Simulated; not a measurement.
# C_Ca in CaF₂: formation energy and charge states

C on a Ca site (C_Ca) in CaF₂ (Fm3̄m), in a supercell of 81 atoms. The total energies were computed with PBEsol. Formation energies are given with chemical potentials of the pure elements. For Ca that is the Ca-rich limit. Other conditions shift all charge states alike, by an amount that depends on the compounds of C too. Each straight piece belongs to one charge state, whose charge is the slope; dots mark the transition levels.

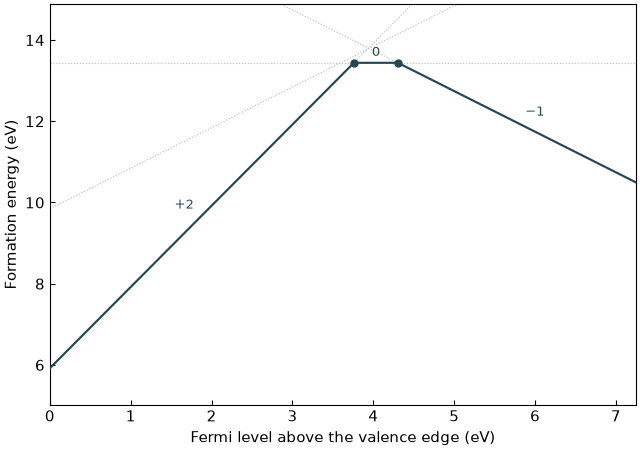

As the Fermi level rises through the gap, the lowest state goes +2 → 0 → −1. The transition levels are ε(+2/0) = 3.76 eV and ε(0/−1) = 4.30 eV above the valence edge. +1 is never the lowest state: the defect goes from +2 straight to 0, which is called negative-U behaviour.

Charge states from +2 to −1 were run. The corrections for finite cell size reach 0.91 eV. PBEsol gives a gap of 7.25 eV, probably less than the measured one, and it can misplace deep levels by an eV or more. The chemical potential of C is that of the pure element; where a compound with the host's elements holds it more firmly, the true limit is lower, which raises all these energies alike and leaves the levels alone.

Wall times in the study that this comes from, which may hold more runs than are used here, all on 4 threads of Arm Neoverse V1, shared host:

| run | level | formula | atoms | charge | k-mesh | cutoff | runs | wall time |
| --- | --- | --- | --- | --- | --- | --- | --- | --- |
| relaxation of atoms | PBEsol, spin-polarised | Ca26CF54 | 81 | -1 | 1×1×1 | 420 eV | 1 | 15 min |
| relaxation of atoms | PBEsol | Ca26CF54 | 81 | 0 | 1×1×1 | 420 eV | 1 | 4.4 min |
| relaxation of atoms | PBEsol, spin-polarised | Ca26CF54 | 81 | +1 | 1×1×1 | 420 eV | 1 | 14 min |
| relaxation of atoms | PBEsol | Ca26CF54 | 81 | +2 | 1×1×1 | 420 eV | 1 | 7 min |
| relaxation of atoms | PBEsol, spin-polarised | Ca26CF54 | 81 | +2 | 1×1×1 | 420 eV | 1 | 19 min |
| relaxation of atoms | PBEsol | CaF2 | 81 | 0 | 1×1×1 | 420 eV | 1 | 26 s |
| SCF and bands | PBEsol | CaF2 | 3 | 0 | 9×9×9 | 420 eV | 2 | 1 to 1.1 s each |
| SCF and fields at the nuclei, from a saved state | PBEsol, spin-polarised | Ca26CF54 | 81 | -1 | 2×2×2 | 420 eV | 1 | 4.6 min |
| SCF, from a saved state | PBEsol | Ca26CF54 | 81 | 0 | 2×2×2 | 420 eV | 5 | 2.5 to 2.9 min each |
| SCF and fields at the nuclei, from a saved state | PBEsol, spin-polarised | Ca26CF54 | 81 | +1 | 2×2×2 | 420 eV | 1 | 4.9 min |
| SCF, from a saved state | PBEsol | Ca26CF54 | 81 | +2 | 2×2×2 | 420 eV | 1 | 2.5 min |
| SCF and fields at the nuclei, from a saved state | PBEsol, spin-polarised | Ca26CF54 | 81 | +2 | 2×2×2 | 420 eV | 1 | 7 min |
| SCF | PBEsol | CaF2 | 81 | 0 | 2×2×2 | 420 eV | 1 | 44 s |
| place-levels (post-processing) | PBEsol | Ca26CF54 | 81 | 0 | – | – | 1 | 0.84 s |

Each time is that of one step. Some steps read the files of earlier runs, which need not all be listed here.
